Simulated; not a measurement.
# SrB6: one candidate of a structure search

The task: take a trial cell of SrB6 to zero force and stress.

Computed with an electronic-structure code (DFT PBE, scalar-relativistic, plane waves, PAW, unless a step's input says otherwise).

### Step 1. The structure to begin with

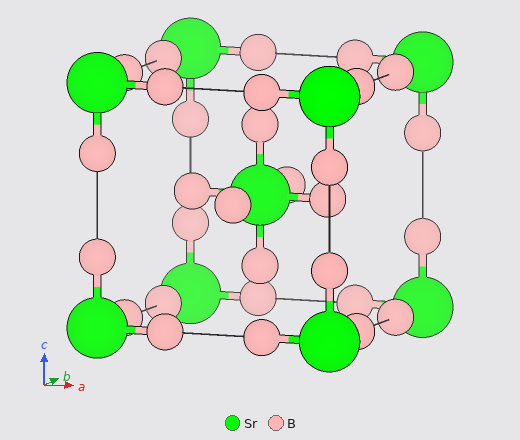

Start, viewed slightly off an axis; strontium green, boron pink. Atoms on the faces are drawn again on the opposite ones. The cell drawn here is the conventional one.

As a file:

```cif
data_structure
_symmetry_space_group_name_H-M 'I4/mmm'
_symmetry_Int_Tables_number 139
_cell_length_a 5.9105
_cell_length_b 5.9105
_cell_length_c 5.8536
_cell_angle_alpha 90.000
_cell_angle_beta 90.000
_cell_angle_gamma 90.000
_cell_volume 204.49
loop_
_atom_site_label
_atom_site_type_symbol
_atom_site_symmetry_multiplicity
_atom_site_Wyckoff_symbol
_atom_site_fract_x
_atom_site_fract_y
_atom_site_fract_z
_atom_site_occupancy
Sr1 Sr 2 a 0.00000 0.00000 0.00000 1
B1 B 8 i 0.70852 0.00000 0.00000 1
B2 B 4 e 0.00000 0.00000 0.71165 1
```

Recipe of the guess: species swapped into a database cell of TcF6 (I4/mmm, No. 139), with Sr on the Tc sites and B on the F sites. The dimensions are guesses.

### Step 2. The guess as it stands, on a coarse mesh

The input, input.yaml:

```yaml
crystal:
  lattice:
    - [-2.95526321, 2.95526321, 2.92680753]
    - [2.95526321, -2.95526321, 2.92680753]
    - [2.95526321, 2.95526321, -2.92680753]
  atoms:
    - { symbol: Sr, position: [0.0, 0.0, 0.0] }
    - { symbol: B, position: [0.0, 0.70852059, 0.70852059] }
    - { symbol: B, position: [0.0, 0.29147941, 0.29147941] }
    - { symbol: B, position: [0.71164656, 0.71164656, 0.0] }
    - { symbol: B, position: [0.28835344, 0.28835344, 0.0] }
    - { symbol: B, position: [0.70852059, 0.0, 0.70852059] }
    - { symbol: B, position: [0.29147941, 0.0, 0.29147941] }
basis:
  ecutwfc: 420
kpoints:
  mp_grid: { grid: [4, 4, 4] }
hamiltonian:
  xc: pbe
scf:
  occupations: { method: gaussian, width: 0.1 }
  lower_state_search: "off"
output:
  forces: true
  stress: true
  eigenvalues: true
```

Launch:

```console
$ dft run input.yaml --threads 1 --pin off --max-ram 2048MiB --backend cpu --events-out ev --progress --plain --runs-dir out
```

What it wrote, cut to the lines that bear on the results:

```text
Warning: RAYON_NUM_THREADS=1 ignored (pool sized by the plan → 1); use --threads N
[...]
Pseudopotentials: kind: paw
Pseudopotential: Sr, paw, valence charge 10, recommended cutoff 420 eV (normal), Sr.paw
Pseudopotential: B, paw, valence charge 3, recommended cutoff 420 eV (normal), B.paw
Functional definition: PBE
[...]
Crystal: 7 atoms, lattice volume = 102.246 Å³
Basis set: ecut = 420 eV, 1985 PW (Γ), exchange–correlation on 72×72×72 points (8 copies of the dense FFT grid, shifted against one another)
Bands: 21, of which v1, the nominal top of the filled ones, is band 14 counted from 1 (13 counted from 0)
Symmetry: 16 space group operations
Space group: I4/mmm (ITA 139), of the structure as read, at distance tolerance 4.7e-5 Å
[...]
  atom   2  B     -8.56746895     0.00000000     0.00000000
  atom   3  B      8.56746895    -0.00000000     0.00000000
  atom   4  B      0.00000000     0.00000000    -9.73031191
  atom   5  B      0.00000000     0.00000000     9.73031191
  atom   6  B      0.00000000    -8.56746895     0.00000000
  atom   7  B      0.00000000     8.56746895     0.00000000
[...]
--- Stress (GPa, compression-positive) ---
       33.875162      -0.000000       0.000000
       -0.000000      33.875162       0.000000
        0.000000       0.000000      40.228873
  P = ⅓ Tr σ = 35.9931 GPa (359.931 kbar)
--- Band table (eV; the first three rows and the last of 13) ---
  k-point 0: bands = ["-30.8655", "-14.9214", "-14.6872", "-14.6872", "-2.9179", "0.0416", "0.0578", "1.3269", "1.3269", "1.4257", "3.6533", "3.6618", "4.6477", "4.6477", "4.7120", "4.7246", "4.7799", "4.7799", "6.5486", "7.9018", "7.9018"]
[...]
```

Wall time 2.1 s (1 thread of Intel Xeon Platinum 8259CL at 2.50GHz (Skylake/Cascade Lake), shared host); peak memory 0.4 GiB.

From the probe: pressure 36.0 GPa, largest force 9.73 eV/Å, gap on this mesh none (metal). A guess like this is first relaxed loosely on the coarse mesh.

(Continued in part 2 of 3.)
